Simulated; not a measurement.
## BH2BrOF2: geometry relaxation (part 1 of 2)

System: BH2BrOF2.
Method: RKS PBE0-D4/def2-TZVP.

The geometry is a transition state displaced along its imaginary mode. The reaction was set up to form B1–Br6 and O2–H5 and to break B1–O2 and H5–Br6 (atoms counted from 1 in the order of the input); sticks are drawn by distance alone. Figures and captions count atoms from 1; the log counts them from 0 in places.

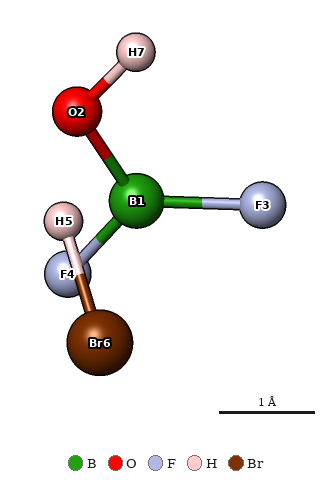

*The structure as given in the input (ball-and-stick view, seen at an oblique angle; atoms are numbered from 1 in the order of the input).*

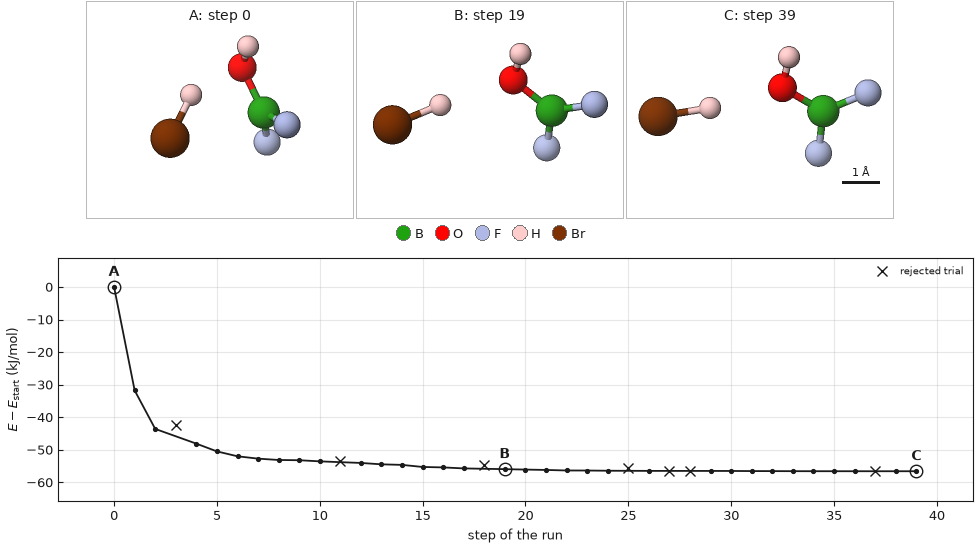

*Frames of the relaxation (ball-and-stick view, seen at a tilt) above the curves, on which the letters mark them (the first geometry is step 0 here and step 1 in the log).*

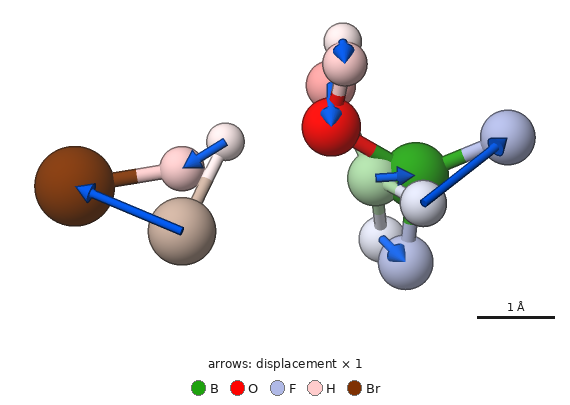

*Start (faint) and end (solid) with the displacements as blue arrows, at true length (ball-and-stick view, seen at a tilt). The two geometries are laid on each other by the best rigid fit.*

The atom that moves furthest after the best rigid fit is F3 (1.69 Å). By element the largest moves are F 1.69 Å, Br 1.58 Å, O 0.80 Å, H 0.67 Å, B 0.53 Å. Among the contacts that change: H5–Br6 1.382 → 1.429 Å, B1–F4 1.326 → 1.314 Å, B1–O2 1.361 → 1.352 Å, B1–F3 1.330 → 1.323 Å. The energy falls by 56.6 kJ/mol in 39 geometry steps. Largest force component: 1.9 eV/Å at the start, 0.0023 eV/Å at the end. The line search rejected the trial steps at points 3, 11, 18, 25, 27, 28, 37 (counted from 0) and went back. (Atoms are counted from 1 in the order of the input.)

The input and output of the run follow.

**The input**
```yaml
crystal:
  periodic: [false, false, false]
  atoms:
    - {symbol: B, position_ang: [-0.386844, 0.564669, -0.313632]}
    - {symbol: O, position_ang: [0.953496, 0.413219, -0.132227]}
    - {symbol: F, position_ang: [-0.998376, 0.061698, -1.381665]}
    - {symbol: F, position_ang: [-1.060892, 1.370532, 0.495809]}
    - {symbol: H, position_ang: [0.570918, -0.787962, 0.871403]}
    - {symbol: Br, position_ang: [-0.453351, -1.591824, 1.335939]}
    - {symbol: H, position_ang: [1.375048, -0.030332, -0.875727]}
basis:
  gaussian: {orbitals: def2-TZVP}
hamiltonian: {xc: pbe0, dispersion: d4}
relax: {f_tol: 0.005, max_steps: 200}
```

Command:
```bash
dft run in.yaml --threads 4 --pin off --events-out ev --progress --plain --max-ram 9574MiB
```

**Output**
```
Functional definition: PBE0
  name "PBE0"
  cite "Adamo & Barone, J. Chem. Phys. 110, 6158 (1999) doi:10.1063/1.478522"
  cite "Perdew, Burke & Ernzerhof, Phys. Rev. Lett. 77, 3865 (1996) doi:10.1103/PhysRevLett.77.3865"
  parent pbe
  parameter a = 0.25
  parameter kappa = 0.804
  parameter beta = 0.06672455060314922
  exchange = (1 - a)*pbe_x(kappa = kappa, mu = beta*pi^2/3) + a*exact_x
  correlation = pbe_c(beta = beta)
1133 factors; their error is unknown
mean field evaluation 1: about -78222.5165 eV, gradient 5.7e1 eV
mean field evaluation 2: about -78217.6957 eV, gradient 8.0e1 eV
mean field evaluation 4: about -78227.1310 eV, gradient 3.2e0 eV
mean field evaluation 8: about -78227.1429 eV, gradient 1.9e-2 eV
mean field evaluation 16: about -78227.6066 eV, gradient 1.2e-4 eV
mean field -78227.60655263 eV, -2874.8115162328 hartree, gradient 5.0e-5 eV, S^2 0.000000; 0 other end points of the search recorded, 0 dependent functions left out
the calculation of the forces begins
reference -78227.60657989 eV, -2874.8115172349 hartree; 34, 34 occupied and 150, 150 virtual orbitals, 1133 factors
relax step   1: F+E_penalty+E_count = -78227.71845526 eV  Δ(F+E_penalty+E_count) = +0.000e0 eV  max|allowed force component| = 1.895e0 eV/Å  Δτ_max = 0.0000 Å  (28 SCF iters, accepted)
these checks for a lower state are left out or cut short: starts, cluster_reference, orbital_swaps, neighbouring_geometries, increment
1133 factors; their error is unknown
mean field -78227.93648756 eV, -2874.8236411180 hartree, gradient 1.6e-5 eV, S^2 0.000000; 0 other end points of the search recorded, 0 dependent functions left out
[... from here on the field's lines of each further geometry are left out, up to the last ...]
relax step   2: F+E_penalty+E_count = -78228.04755653 eV  Δ(F+E_penalty+E_count) = -3.291e-1 eV  max|allowed force component| = 3.598e-1 eV/Å  Δτ_max = 0.1946 Å  (30 SCF iters, accepted)
relax step   3: F+E_penalty+E_count = -78228.17010098 eV  Δ(F+E_penalty+E_count) = -1.225e-1 eV  max|allowed force component| = 4.287e-1 eV/Å  Δτ_max = 0.1928 Å  (31 SCF iters, accepted)
relax step   4: F+E_penalty+E_count = -78228.15653607 eV  Δ(F+E_penalty+E_count) = +1.356e-2 eV  max|allowed force component| = 1.315e0 eV/Å  Δτ_max = 0.2000 Å  (36 SCF iters, rejected (line search))
relax step   5: F+E_penalty+E_count = -78228.21699718 eV  Δ(F+E_penalty+E_count) = -4.690e-2 eV  max|allowed force component| = 2.005e-1 eV/Å  Δτ_max = 0.0980 Å  (31 SCF iters, accepted)
relax step   6: F+E_penalty+E_count = -78228.24164289 eV  Δ(F+E_penalty+E_count) = -2.465e-2 eV  max|allowed force component| = 9.020e-2 eV/Å  Δτ_max = 0.0975 Å  (31 SCF iters, accepted)
relax step   7: F+E_penalty+E_count = -78228.25720920 eV  Δ(F+E_penalty+E_count) = -1.557e-2 eV  max|allowed force component| = 1.122e-1 eV/Å  Δτ_max = 0.1496 Å  (31 SCF iters, accepted)
relax step   8: F+E_penalty+E_count = -78228.26467480 eV  Δ(F+E_penalty+E_count) = -7.466e-3 eV  max|allowed force component| = 2.739e-1 eV/Å  Δτ_max = 0.1685 Å  (29 SCF iters, accepted)
relax step   9: F+E_penalty+E_count = -78228.26898903 eV  Δ(F+E_penalty+E_count) = -4.314e-3 eV  max|allowed force component| = 6.787e-2 eV/Å  Δτ_max = 0.0769 Å  (31 SCF iters, accepted)
relax step  10: F+E_penalty+E_count = -78228.26972755 eV  Δ(F+E_penalty+E_count) = -7.385e-4 eV  max|allowed force component| = 3.176e-1 eV/Å  Δτ_max = 0.1156 Å  (31 SCF iters, accepted)
relax step  11: F+E_penalty+E_count = -78228.27333851 eV  Δ(F+E_penalty+E_count) = -3.611e-3 eV  max|allowed force component| = 1.693e-1 eV/Å  Δτ_max = 0.0636 Å  (30 SCF iters, accepted)
relax step  12: F+E_penalty+E_count = -78228.27207822 eV  Δ(F+E_penalty+E_count) = +1.260e-3 eV  max|allowed force component| = 4.526e-1 eV/Å  Δτ_max = 0.1248 Å  (30 SCF iters, rejected (line search))
relax step  13: F+E_penalty+E_count = -78228.27840164 eV  Δ(F+E_penalty+E_count) = -5.063e-3 eV  max|allowed force component| = 7.661e-2 eV/Å  Δτ_max = 0.0624 Å  (29 SCF iters, accepted)
relax step  14: F+E_penalty+E_count = -78228.28281043 eV  Δ(F+E_penalty+E_count) = -4.409e-3 eV  max|allowed force component| = 1.565e-1 eV/Å  Δτ_max = 0.0975 Å  (31 SCF iters, accepted)
relax step  15: F+E_penalty+E_count = -78228.28455434 eV  Δ(F+E_penalty+E_count) = -1.744e-3 eV  max|allowed force component| = 3.035e-1 eV/Å  Δτ_max = 0.1273 Å  (31 SCF iters, accepted)
relax step  16: F+E_penalty+E_count = -78228.29117914 eV  Δ(F+E_penalty+E_count) = -6.625e-3 eV  max|allowed force component| = 1.248e-1 eV/Å  Δτ_max = 0.0555 Å  (30 SCF iters, accepted)
relax step  17: F+E_penalty+E_count = -78228.29260538 eV  Δ(F+E_penalty+E_count) = -1.426e-3 eV  max|allowed force component| = 2.222e-1 eV/Å  Δτ_max = 0.2000 Å  (36 SCF iters, accepted)
relax step  18: F+E_penalty+E_count = -78228.29577977 eV  Δ(F+E_penalty+E_count) = -3.174e-3 eV  max|allowed force component| = 1.211e-1 eV/Å  Δτ_max = 0.0406 Å  (30 SCF iters, accepted)
relax step  19: F+E_penalty+E_count = -78228.28605700 eV  Δ(F+E_penalty+E_count) = +9.723e-3 eV  max|allowed force component| = 9.355e-1 eV/Å  Δτ_max = 0.1959 Å  (35 SCF iters, rejected (line search))
relax step  20: F+E_penalty+E_count = -78228.29815261 eV  Δ(F+E_penalty+E_count) = -2.373e-3 eV  max|allowed force component| = 6.430e-2 eV/Å  Δτ_max = 0.0762 Å  (29 SCF iters, accepted)
relax step  21: F+E_penalty+E_count = -78228.29949566 eV  Δ(F+E_penalty+E_count) = -1.343e-3 eV  max|allowed force component| = 1.745e-1 eV/Å  Δτ_max = 0.0716 Å  (29 SCF iters, accepted)
relax step  22: F+E_penalty+E_count = -78228.30067044 eV  Δ(F+E_penalty+E_count) = -1.175e-3 eV  max|allowed force component| = 1.196e-1 eV/Å  Δτ_max = 0.0368 Å  (30 SCF iters, accepted)
relax step  23: F+E_penalty+E_count = -78228.30237556 eV  Δ(F+E_penalty+E_count) = -1.705e-3 eV  max|allowed force component| = 2.555e-2 eV/Å  Δτ_max = 0.0759 Å  (29 SCF iters, accepted)
relax step  24: F+E_penalty+E_count = -78228.30248335 eV  Δ(F+E_penalty+E_count) = -1.078e-4 eV  max|allowed force component| = 1.612e-2 eV/Å  Δτ_max = 0.0094 Å  (31 SCF iters, accepted)
relax step  25: F+E_penalty+E_count = -78228.30318620 eV  Δ(F+E_penalty+E_count) = -7.029e-4 eV  max|allowed force component| = 8.262e-3 eV/Å  Δτ_max = 0.0520 Å  (29 SCF iters, accepted)
relax step  26: F+E_penalty+E_count = -78228.29333115 eV  Δ(F+E_penalty+E_count) = +9.855e-3 eV  max|allowed force component| = 6.945e-1 eV/Å  Δτ_max = 0.1980 Å  (35 SCF iters, rejected (line search))
relax step  27: F+E_penalty+E_count = -78228.30365821 eV  Δ(F+E_penalty+E_count) = -4.720e-4 eV  max|allowed force component| = 9.469e-3 eV/Å  Δτ_max = 0.0465 Å  (29 SCF iters, accepted)
relax step  28: F+E_penalty+E_count = -78228.30350000 eV  Δ(F+E_penalty+E_count) = +1.582e-4 eV  max|allowed force component| = 2.047e-1 eV/Å  Δτ_max = 0.0975 Å  (30 SCF iters, rejected (line search))
relax step  29: F+E_penalty+E_count = -78228.30337602 eV  Δ(F+E_penalty+E_count) = +2.822e-4 eV  max|allowed force component| = 1.332e-1 eV/Å  Δτ_max = 0.0383 Å  (30 SCF iters, rejected (line search))
relax step  30: F+E_penalty+E_count = -78228.30381217 eV  Δ(F+E_penalty+E_count) = -1.540e-4 eV  max|allowed force component| = 1.742e-2 eV/Å  Δτ_max = 0.0184 Å  (30 SCF iters, accepted)
relax step  31: F+E_penalty+E_count = -78228.30391243 eV  Δ(F+E_penalty+E_count) = -1.003e-4 eV  max|allowed force component| = 8.144e-2 eV/Å  Δτ_max = 0.0494 Å  (29 SCF iters, accepted)
relax step  32: F+E_penalty+E_count = -78228.30425613 eV  Δ(F+E_penalty+E_count) = -3.437e-4 eV  max|allowed force component| = 7.401e-2 eV/Å  Δτ_max = 0.0292 Å  (30 SCF iters, accepted)
relax step  33: F+E_penalty+E_count = -78228.30437999 eV  Δ(F+E_penalty+E_count) = -1.239e-4 eV  max|allowed force component| = 5.236e-2 eV/Å  Δτ_max = 0.0110 Å  (31 SCF iters, accepted)
relax step  34: F+E_penalty+E_count = -78228.30457070 eV  Δ(F+E_penalty+E_count) = -1.907e-4 eV  max|allowed force component| = 3.200e-2 eV/Å  Δτ_max = 0.0365 Å  (30 SCF iters, accepted)
relax step  35: F+E_penalty+E_count = -78228.30467075 eV  Δ(F+E_penalty+E_count) = -1.001e-4 eV  max|allowed force component| = 3.646e-2 eV/Å  Δτ_max = 0.0405 Å  (30 SCF iters, accepted)
relax step  36: F+E_penalty+E_count = -78228.30471031 eV  Δ(F+E_penalty+E_count) = -3.956e-5 eV  max|allowed force component| = 2.119e-2 eV/Å  Δτ_max = 0.0132 Å  (30 SCF iters, accepted)
relax step  37: F+E_penalty+E_count = -78228.30474928 eV  Δ(F+E_penalty+E_count) = -3.897e-5 eV  max|allowed force component| = 2.029e-2 eV/Å  Δτ_max = 0.0206 Å  (30 SCF iters, accepted)
relax step  38: F+E_penalty+E_count = -78228.30473494 eV  Δ(F+E_penalty+E_count) = +1.434e-5 eV  max|allowed force component| = 2.191e-2 eV/Å  Δτ_max = 0.0266 Å  (30 SCF iters, rejected (line search))
relax step  39: F+E_penalty+E_count = -78228.30476786 eV  Δ(F+E_penalty+E_count) = -1.858e-5 eV  max|allowed force component| = 7.597e-3 eV/Å  Δτ_max = 0.0130 Å  (31 SCF iters, accepted)
the calculation of the forces begins
reference -78228.22323403 eV, -2874.8341788565 hartree; 34, 34 occupied and 150, 150 virtual orbitals, 1133 factors
relax step  40: F+E_penalty+E_count = -78228.30477170 eV  Δ(F+E_penalty+E_count) = -3.838e-6 eV  max|allowed force component| = 2.309e-3 eV/Å  Δτ_max = 0.0093 Å  (31 SCF iters, accepted)
1133 factors; their error is unknown
mean field evaluation 320: about -78228.2232 eV, gradient 5.8e-5 eV
mean field -78228.22320325 eV, -2874.8341777252 hartree, gradient 1.5e-5 eV, S^2 0.000000; 1 other end points of the search recorded, 0 dependent functions left out
the calculation of the forces begins
reference -78228.22323403 eV, -2874.8341788565 hartree; 34, 34 occupied and 150, 150 virtual orbitals, 1133 factors
Total energy: -78228.30480248 eV, -2874.8371764417 hartree
Atom 0 at    -0.474039     0.913952    -0.706791 Å, force     0.000759     0.000945    -0.000109 eV/Å
Atom 1 at     0.357667    -0.090851    -0.350647 Å, force    -0.000915     0.002090    -0.002309 eV/Å
Atom 2 at    -0.332492     1.562218    -1.851072 Å, force    -0.000137    -0.001601     0.001888 eV/Å
Atom 3 at    -1.447735     1.254078     0.106557 Å, force     0.000369    -0.000738    -0.000345 eV/Å
Atom 4 at     0.355642    -1.237440     1.342565 Å, force     0.000007    -0.000447     0.000751 eV/Å
Atom 5 at     0.497768    -2.122046     2.456200 Å, force    -0.000082     0.000539    -0.000722 eV/Å
Atom 6 at     1.043188    -0.279910    -0.996911 Å, force    -0.000001    -0.000786     0.000847 eV/Å
Dipole moment:     0.267779     0.083101    -0.484385 e Å
```

**Trajectory as extended XYZ (Å, eV, eV/Å), 40 frames, from step=1 to step=40**
```
7
Properties=species:S:1:pos:R:3:forces:R:3 step=1 energy=-78227.71845
B    -0.3868    0.5647   -0.3136   -1.0875   0.7859  -0.4028
O     0.9535    0.4132   -0.1322    0.7710   0.7051  -0.6471
F    -0.9984    0.0617   -1.3817    0.2067   0.1823   0.2036
F    -1.0609    1.3705    0.4958    0.3583  -0.3154  -0.3400
H     0.5709   -0.7880    0.8714    1.3274   0.5080  -0.0124
Br   -0.4534   -1.5918    1.3359   -1.6011  -1.8952   1.2091
H     1.3750   -0.0303   -0.8757    0.0252   0.0293  -0.0104
7
Properties=species:S:1:pos:R:3:forces:R:3 step=2 energy=-78228.04756
B    -0.3829    0.6309   -0.3681   -0.3104   0.3497  -0.1647
O     0.9602    0.4538   -0.1726   -0.0422   0.3492  -0.3137
F    -1.0008    0.1023   -1.4145    0.1466   0.1645   0.1532
F    -1.0575    1.3980    0.4671    0.2601  -0.2342  -0.2494
H     0.5486   -0.8355    0.9362   -0.0421  -0.3248   0.3598
Br   -0.4484   -1.7433    1.4580   -0.0129  -0.2928   0.2131
H     1.3808   -0.0062   -0.9061    0.0009  -0.0117   0.0017
7
Properties=species:S:1:pos:R:3:forces:R:3 step=3 energy=-78228.17010
B    -0.3887    0.7074   -0.4363    0.2381  -0.1885   0.1667
O     0.9395    0.4712   -0.2005   -0.2654   0.2554  -0.2777
F    -1.0019    0.1901   -1.4843    0.0129   0.1418  -0.0839
F    -1.0633    1.4314    0.4252    0.0479   0.0374  -0.0978
H     0.5443   -0.9108    1.0387   -0.3105  -0.4287   0.3509
Br   -0.3940   -1.8839    1.5782    0.2983   0.1773  -0.0822
H     1.3642   -0.0054   -0.9212   -0.0212   0.0052   0.0239
7
Properties=species:S:1:pos:R:3:forces:R:3 step=4 energy=-78228.15654 accepted=F
B    -0.4231    0.7078   -0.4345    0.1596   1.3150  -0.5576
O     0.9003    0.5081   -0.2004   -0.1144  -0.3074   0.1094
F    -1.0058    0.2534   -1.5328   -0.0889  -0.2928   0.2534
F    -1.0686    1.5931    0.3078    0.0652  -0.6390   0.0423
H     0.5967   -1.0363    1.1089   -0.1551  -0.1942   0.2250
Br   -0.3213   -2.0104    1.6393    0.1473   0.1118  -0.0722
H     1.3219   -0.0157   -0.8885   -0.0136   0.0066  -0.0003
7
Properties=species:S:1:pos:R:3:forces:R:3 step=5 energy=-78228.21700
B    -0.3943    0.7302   -0.4597    0.1610   0.0260   0.0424
O     0.9237    0.4889   -0.2176   -0.1203   0.0859  -0.1489
F    -1.0031    0.2370   -1.5225   -0.0235   0.0469  -0.0570
F    -1.0658    1.4765    0.3859   -0.0085  -0.0239  -0.0191
H     0.5515   -0.9739    1.1112   -0.1336  -0.1983   0.2005
Br   -0.3601   -1.9586    1.6318    0.1335   0.0669  -0.0305
H     1.3480   -0.0001   -0.9292   -0.0085  -0.0036   0.0126
7
Properties=species:S:1:pos:R:3:forces:R:3 step=6 energy=-78228.24164
B    -0.3926    0.7558   -0.4905    0.0742  -0.0497   0.0691
O     0.9169    0.5015   -0.2469    0.0028   0.0267  -0.0880
F    -1.0020    0.2894   -1.5653   -0.0394   0.0483  -0.0902
F    -1.0675    1.4748    0.3754   -0.0504   0.0368   0.0053
H     0.5485   -1.0164    1.1989    0.0033  -0.0213   0.0798
Br   -0.3440   -2.0184    1.6870    0.0099  -0.0346   0.0153
H     1.3407    0.0133   -0.9587   -0.0004  -0.0061   0.0086
7
Properties=species:S:1:pos:R:3:forces:R:3 step=7 energy=-78228.25721
B    -0.3981    0.7683   -0.5216   -0.0148  -0.0142  -0.0083
O     0.8993    0.4730   -0.2663   -0.0440  -0.0197  -0.0701
F    -0.9870    0.4093   -1.6536    0.0447   0.0836   0.1122
F    -1.0842    1.4285    0.3854   -0.0075  -0.0298  -0.0906
H     0.5574   -1.0274    1.2886    0.0024  -0.0004   0.0427
Br   -0.3123   -2.0563    1.7573    0.0091  -0.0262   0.0113
H     1.3250    0.0045   -0.9899    0.0101   0.0065   0.0029
7
Properties=species:S:1:pos:R:3:forces:R:3 step=8 energy=-78228.26467
B    -0.3980    0.7818   -0.5564    0.1650  -0.1228   0.0941
O     0.8801    0.4198   -0.3029    0.0886   0.0097  -0.1065
F    -0.9719    0.5390   -1.7172   -0.1170   0.0023  -0.2739
F    -1.0910    1.3779    0.3839   -0.0692   0.0971   0.1349
H     0.5322   -0.9985    1.4527   -0.0333  -0.0700   0.0099
Br   -0.2674   -2.1300    1.7983    0.0465   0.0512   0.0018
H     1.3161    0.0100   -1.0585   -0.0807   0.0325   0.1397
7
Properties=species:S:1:pos:R:3:forces:R:3 step=9 energy=-78228.26899
B    -0.4091    0.8009   -0.5772    0.0467  -0.0566   0.0058
O     0.8561    0.4142   -0.2999    0.0390  -0.0135  -0.0652
F    -0.9621    0.5940   -1.7608   -0.0100   0.0159  -0.0584
F    -1.1119    1.3987    0.3575   -0.0356   0.0364   0.0523
H     0.5788   -1.0501    1.4855   -0.0310  -0.0199  -0.0074
Br   -0.2497   -2.1548    1.8410    0.0321   0.0207   0.0051
H     1.2978   -0.0028   -1.0463   -0.0412   0.0170   0.0679
7
Properties=species:S:1:pos:R:3:forces:R:3 step=10 energy=-78228.26973
B    -0.4155    0.8086   -0.5954   -0.0523  -0.0254  -0.0832
O     0.8314    0.3703   -0.2981   -0.1265   0.0270  -0.1517
F    -0.9360    0.6928   -1.8149    0.1504   0.0441   0.3176
F    -1.1331    1.3682    0.3575    0.0587  -0.0593  -0.1459
H     0.5768   -1.0430    1.5068   -0.0779  -0.0860   0.0041
Br   -0.2061   -2.1736    1.8958    0.0749   0.0824  -0.0106
H     1.2825   -0.0234   -1.0517   -0.0273   0.0172   0.0696
```

Time and hardware: the PBE0-D4/def2-TZVP run behind this (7 atoms in its input) needed 3.7 min (wall time) on 4 threads of AMD EPYC. The host was shared, so the time is rough. The program was a development build.
